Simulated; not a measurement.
# AlBH₄O: one molecule under many settings

How do the results and run time of AlBH₄O respond when the settings are drawn wide?

Program: an electronic-structure code, Gaussian basis. Level of theory: the settings change from run to run. These are calculated values, not measurements.

### 1 The molecule

The structure was relaxed beforehand with PBE0-D4 in a triple-zeta def2 set.

7 atoms, charge 0, spin multiplicity 1.

Atoms are counted from 1 here; the program's logs count them from 0.

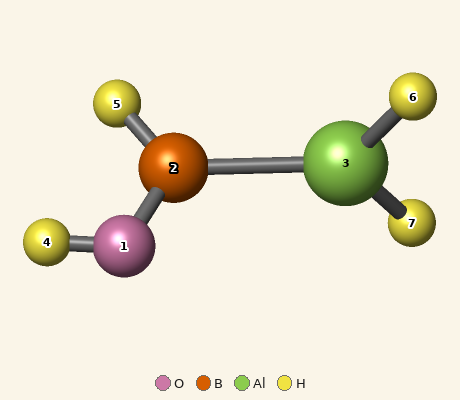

The structure; oxygen pink, boron orange, aluminium green, hydrogen yellow; atoms are numbered from 1 in the order of the file.

As a file:

```
O    -1.4092   -0.6988   -0.7118
B    -0.3719    0.1741   -0.6355
Al    0.9976    0.0293    1.0120
H    -1.9734   -0.5644   -1.4797
H    -0.2749    1.0005   -1.5169
H     0.7691    0.8443    2.3643
H     2.3238   -0.8530    0.9219
```

### 2 PBE/aug-cc-pVTZ

This run has D3(BJ) with three-body dispersion.

Input file in.yaml:

```yaml
crystal:
  periodic: [false, false, false]
  atoms:
    - {symbol: O, position_ang: [-1.409192, -0.698769, -0.711813]}
    - {symbol: B, position_ang: [-0.371868, 0.174097, -0.635478]}
    - {symbol: Al, position_ang: [0.997630, 0.029291, 1.011994]}
    - {symbol: H, position_ang: [-1.973427, -0.564400, -1.479691]}
    - {symbol: H, position_ang: [-0.274880, 1.000488, -1.516933]}
    - {symbol: H, position_ang: [0.769137, 0.844329, 2.364297]}
    - {symbol: H, position_ang: [2.323799, -0.853035, 0.921925]}
basis:
  gaussian: {orbitals: aug-cc-pVTZ}
hamiltonian: {xc: {name: PBE}, dispersion: d3bjatm}
```

On the command line:

```bash
$ dft run in.yaml --threads 2 --pin off --events-out ev --progress --plain --max-ram 4352MiB
```

The program printed:

```text
Functional definition: PBE
  name "PBE"
  cite "Perdew, Burke & Ernzerhof, Phys. Rev. Lett. 77, 3865 (1996) doi:10.1103/PhysRevLett.77.3865"
  parent pbe
  parameter kappa = 0.804
  parameter beta = 0.06672455060314922
  exchange = pbe_x(kappa = kappa, mu = beta*pi^2/3)
  correlation = pbe_c(beta = beta)
1062 factors; their error is unknown
mean field evaluation 1: about -9372.4610 eV, gradient 5.9e1 eV
mean field evaluation 2: about -9345.7253 eV, gradient 1.3e2 eV
mean field evaluation 4: about -9379.1764 eV, gradient 8.2e0 eV
mean field evaluation 8: about -9379.3408 eV, gradient 3.1e-1 eV
mean field evaluation 16: about -9379.3410 eV, gradient 3.1e-5 eV
mean field -9379.34095705 eV, -344.6844226261 hartree, gradient 3.1e-5 eV, S^2 0.000000; 0 other end points of the search recorded, 0 dependent functions left out
reference -9379.34102161 eV, -344.6844249986 hartree; 15, 15 occupied and 219, 219 virtual orbitals, 1062 factors
Total energy: -9379.42794231 eV, -344.6876192752 hartree
```

It took 1.1 s on 2 threads of AMD EPYC 9R45, shared host.

### 3 revPBE/def2-SVP

Options: D3(BJ) dispersion, high accuracy.

in.yaml: that of step 2 with these lines changed.

```diff
@@ -11,3 +11,5 @@
 basis:
-  gaussian: {orbitals: aug-cc-pVTZ}
-hamiltonian: {xc: {name: PBE}, dispersion: d3bjatm}
+  gaussian: {orbitals: def2-SVP}
+hamiltonian: {xc: {name: revPBE}, dispersion: d3bj}
+accuracy: high
+output: {forces: true}
```

Launched as before.

The program printed:

```text
Functional definition: revPBE
  name "revPBE"
  cite "Zhang & Yang, Phys. Rev. Lett. 80, 890 (1998) doi:10.1103/PhysRevLett.80.890"
  cite "Perdew, Burke & Ernzerhof, Phys. Rev. Lett. 77, 3865 (1996) doi:10.1103/PhysRevLett.77.3865"
  parameter kappa = 1.245
  parameter beta = 0.06672455060314922
  exchange = pbe_x(kappa = kappa, mu = beta*pi^2/3)
  correlation = pbe_c(beta = beta)
1433 factors; integrals over basis functions are off by at most 1.0e-8 eV
mean field evaluation 1: about -9374.0220 eV, gradient 4.7e1 eV
mean field evaluation 2: about -9359.2515 eV, gradient 9.8e1 eV
mean field evaluation 4: about -9378.7043 eV, gradient 3.8e0 eV
mean field evaluation 8: about -9378.7471 eV, gradient 4.2e-2 eV
mean field evaluation 16: about -9378.7471 eV, gradient 2.0e-6 eV
mean field -9378.74713999 eV, -344.6626002515 hartree, gradient 3.8e-8 eV, S^2 0.000000; 0 other end points of the search recorded, 0 dependent functions left out
the calculation of the forces begins
reference -9378.74714466 eV, -344.6626004231 hartree; 15, 15 occupied and 51, 51 virtual orbitals, 1433 factors
Total energy: -9378.96185105 eV, -344.6704907375 hartree
Atom 0 at    -1.409192    -0.698769    -0.711813 Å, force    -0.033747    -0.557697     0.629096 eV/Å
Atom 1 at    -0.371868     0.174097    -0.635478 Å, force     0.238589     0.049038     0.197938 eV/Å
Atom 2 at     0.997630     0.029291     1.011994 Å, force    -0.106547     0.015159    -0.133470 eV/Å
Atom 3 at    -1.973427    -0.564400    -1.479691 Å, force    -0.389104     0.134832    -0.580580 eV/Å
Atom 4 at    -0.274880     1.000488    -1.516933 Å, force     0.108441     0.374105    -0.328282 eV/Å
Atom 5 at     0.769137     0.844329     2.364297 Å, force    -0.018001     0.111934     0.209048 eV/Å
Atom 6 at     2.323799    -0.853035     0.921925 Å, force     0.200369    -0.127371     0.006250 eV/Å
Dipole moment:    -0.323741     0.007501    -0.357541 e Å
```

Wall time 1 s (2 threads of AMD EPYC 9R45, shared host).

Largest force 0.841 eV/Å, dipole 2.32 D.

### 4 BLYP/aug-pcseg-2

Options: atoms shaken by 0.15 Å, high accuracy, the search for lower states set to light.

Input file in.yaml:

```yaml
crystal:
  periodic: [false, false, false]
  atoms:
    - {symbol: O, position_ang: [-1.498978, -0.690382, -1.086687]}
    - {symbol: B, position_ang: [-0.485076, 0.117447, -0.708313]}
    - {symbol: Al, position_ang: [0.848444, 0.161291, 1.169425]}
    - {symbol: H, position_ang: [-2.064704, -0.818494, -1.533361]}
    - {symbol: H, position_ang: [-0.512267, 0.983506, -1.350171]}
    - {symbol: H, position_ang: [0.958368, 0.893360, 2.207786]}
    - {symbol: H, position_ang: [2.246674, -0.794988, 1.031004]}
basis:
  gaussian: {orbitals: aug-pcseg-2}
hamiltonian: {xc: {name: BLYP}}
accuracy: high
scf: {lower_state_search: light}
output: {forces: true}
```

Launched as before.

The program printed:

```text
Functional definition: BLYP
  name "BLYP"
  cite "Becke, Phys. Rev. A 38, 3098 (1988) doi:10.1103/PhysRevA.38.3098"
  cite "Lee, Yang & Parr, Phys. Rev. B 37, 785 (1988) doi:10.1103/PhysRevB.37.785"
  parameter beta = 0.0042
  parameter a = 0.04918
  parameter b = 0.132
  parameter c = 0.2533
  parameter d = 0.349
  exchange = b88_x(beta = beta)
  correlation = lyp_c(a = a, b = b, c = c, d = d)
3527 factors; integrals over basis functions are off by at most 3.2e-9 eV
mean field evaluation 1: about -9371.4037 eV, gradient 7.5e1 eV
mean field evaluation 2: about -9268.4856 eV, gradient 1.8e2 eV
mean field evaluation 4: about -9381.4916 eV, gradient 8.4e0 eV
mean field evaluation 8: about -9381.7518 eV, gradient 3.0e-1 eV
mean field evaluation 16: about -9381.7522 eV, gradient 4.6e-5 eV
mean field -9381.75216263 eV, -344.7730327967 hartree, gradient 2.3e-8 eV, S^2 0.000000; 0 other end points of the search recorded, 0 dependent functions left out
the calculation of the forces begins
reference -9381.75222431 eV, -344.7730350635 hartree; 15, 15 occupied and 219, 219 virtual orbitals, 3527 factors
Total energy: -9381.75222431 eV, -344.7730350635 hartree
Atom 0 at    -1.498978    -0.690382    -1.086687 Å, force    21.737321     2.859135    18.682069 eV/Å
Atom 1 at    -0.485076     0.117447    -0.708313 Å, force    -0.907626    -1.825308     2.220336 eV/Å
Atom 2 at     0.848444     0.161291     1.169425 Å, force     0.205375    -5.577293    -7.441394 eV/Å
Atom 3 at    -2.064704    -0.818494    -1.533361 Å, force   -21.339450    -4.102722   -17.648337 eV/Å
Atom 4 at    -0.512267     0.983506    -1.350171 Å, force     0.886178     3.503393    -2.234472 eV/Å
Atom 5 at     0.958368     0.893360     2.207786 Å, force     0.169367     4.728930     6.388877 eV/Å
Atom 6 at     2.246674    -0.794988     1.031004 Å, force    -0.751165     0.413864     0.032921 eV/Å
Dipole moment:    -0.429767     0.097698    -0.144287 e Å
```

It took 8.5 s on 2 threads of AMD EPYC 9R45, shared host; peak memory 1.3 GiB.

Largest force 28.805 eV/Å, dipole 2.23 D.

### 5 r2SCANh/cc-pVTZ

This run has multiplicity 3.

Input file in.yaml:

```yaml
crystal:
  periodic: [false, false, false]
  atoms:
    - {symbol: O, position_ang: [-1.409192, -0.698769, -0.711813]}
    - {symbol: B, position_ang: [-0.371868, 0.174097, -0.635478]}
    - {symbol: Al, position_ang: [0.997630, 0.029291, 1.011994]}
    - {symbol: H, position_ang: [-1.973427, -0.564400, -1.479691]}
    - {symbol: H, position_ang: [-0.274880, 1.000488, -1.516933]}
    - {symbol: H, position_ang: [0.769137, 0.844329, 2.364297]}
    - {symbol: H, position_ang: [2.323799, -0.853035, 0.921925]}
basis:
  gaussian: {orbitals: cc-pVTZ}
magnetization: {spin_polarized: true, initial_magnetization: 2}
hamiltonian: {xc: {name: r2SCANh}}
output: {forces: true}
```

Same command.

The program printed:

```text
Functional definition: r2SCANh
  name "r2SCANh"
  cite "Bursch, Neugebauer, Ehlert & Grimme, J. Chem. Phys. 156, 134105 (2022) doi:10.1063/5.0086040"
  cite "Furness, Kaplan, Ning, Perdew & Sun, J. Phys. Chem. Lett. 11, 8208 (2020) doi:10.1021/acs.jpclett.0c02405"
  cite "Furness, Kaplan, Ning, Perdew & Sun, J. Phys. Chem. Lett. 11, 9248 (2020) doi:10.1021/acs.jpclett.0c03077"
  parent r2scan
  parameter a = 0.1
  parameter k0 = 0.174
  parameter k1 = 0.065
  parameter a1 = 4.9479
  exchange = (1 - a)*r2scan_x(k0 = k0, k1 = k1, a1 = a1) + a*exact_x
  correlation = r2scan_c
892 factors; their error is unknown
mean field evaluation 1: about -9375.7500 eV, gradient 3.6e1 eV
mean field evaluation 2: about -9346.0683 eV, gradient 8.4e1 eV
mean field evaluation 4: about -9380.5702 eV, gradient 4.4e0 eV
mean field evaluation 8: about -9380.6889 eV, gradient 1.7e-1 eV
mean field evaluation 16: about -9380.6875 eV, gradient 1.1e-1 eV
mean field evaluation 32: about -9380.5284 eV, gradient 3.4e0 eV
mean field -9380.73144820 eV, -344.7355222332 hartree, gradient 7.7e-6 eV, S^2 2.007625; 3 other end points of the search recorded, 0 dependent functions left out
the calculation of the forces begins
reference -9380.73146493 eV, -344.7355228481 hartree; 16, 14 occupied and 134, 136 virtual orbitals, 892 factors
Total energy: -9380.73146493 eV, -344.7355228481 hartree
Atom 0 at    -1.409192    -0.698769    -0.711813 Å, force     0.043136     0.261086     0.613596 eV/Å
Atom 1 at    -0.371868     0.174097    -0.635478 Å, force    -1.465274    -0.393408    -1.535837 eV/Å
Atom 2 at     0.997630     0.029291     1.011994 Å, force     0.932333     0.128387     1.048831 eV/Å
Atom 3 at    -1.973427    -0.564400    -1.479691 Å, force    -0.063050     0.021771     0.160627 eV/Å
Atom 4 at    -0.274880     1.000488    -1.516933 Å, force     1.044768    -0.047905     0.291322 eV/Å
Atom 5 at     0.769137     0.844329     2.364297 Å, force    -0.552257    -0.230684    -0.058544 eV/Å
Atom 6 at     2.323799    -0.853035     0.921925 Å, force     0.060344     0.260751    -0.519995 eV/Å
Dipole moment:    -0.348317     0.063962    -0.447335 e Å
```

It took 5.5 s on 2 threads of AMD EPYC 9R45, shared host; peak memory 0.38 GiB.

Largest force 2.159 eV/Å, dipole 2.74 D, ⟨S²⟩ 2.008.

### 6 wB97/def2-SVP

in.yaml: that of step 5 with these lines changed.

```diff
@@ -11,5 +11,3 @@
 basis:
-  gaussian: {orbitals: cc-pVTZ}
-magnetization: {spin_polarized: true, initial_magnetization: 2}
-hamiltonian: {xc: {name: r2SCANh}}
-output: {forces: true}
+  gaussian: {orbitals: def2-SVP}
+hamiltonian: {xc: {name: wB97}}
```

The command is unchanged.

The program printed:

```text
Functional definition: wB97
  name "wB97"
  cite "Chai & Head-Gordon, J. Chem. Phys. 128, 084106 (2008) doi:10.1063/1.2834918"
  cite "Becke, J. Chem. Phys. 107, 8554 (1997) doi:10.1063/1.475007"
  parameter omega = 0.4/bohr
  parameter cx1 = 1.13116
  parameter cx2 = -2.74915
  parameter cx3 = 12.0900
  parameter cx4 = -5.71642
  parameter css1 = -2.55352
  parameter css2 = 11.8926
  parameter css3 = -26.9452
  parameter css4 = 17.0927
  parameter cos1 = 3.99051
  parameter cos2 = -17.0066
  parameter cos3 = 1.07292
  parameter cos4 = 8.88211
  # The coefficients of nought are those of the uniform gas.
  exchange = spin_sum(e_x_unif_sr(omega)*poly(b97_u_x, 1, cx1, cx2, cx3, cx4)) + exact_x_lr(omega)
  correlation = spin_sum(e_c_pw_same_spin*poly(b97_u_same, 1, css1, css2, css3, css4))
      + integral(e_c_pw_opposite_spin*poly(b97_u_opposite, 1, cos1, cos2, cos3, cos4))
722 factors; their error is unknown
245 factors; integrals over basis functions are off by at most 2.3e-5 eV
mean field evaluation 1: about -9377.5008 eV, gradient 3.8e1 eV
mean field evaluation 2: about -9377.5820 eV, gradient 4.0e1 eV
mean field evaluation 4: about -9380.2649 eV, gradient 6.2e-1 eV
mean field evaluation 8: about -9380.2391 eV, gradient 6.9e-2 eV
mean field -9380.23908131 eV, -344.7174280836 hartree, gradient 4.4e-5 eV, S^2 0.000000; 0 other end points of the search recorded, 0 dependent functions left out
reference -9380.23907093 eV, -344.7174277024 hartree; 15, 15 occupied and 51, 51 virtual orbitals, 722 factors
Total energy: -9380.23907093 eV, -344.7174277024 hartree
```

It took 0.7 s on 2 threads of AMD EPYC 9R45, shared host.

[end of part 1 of 2]
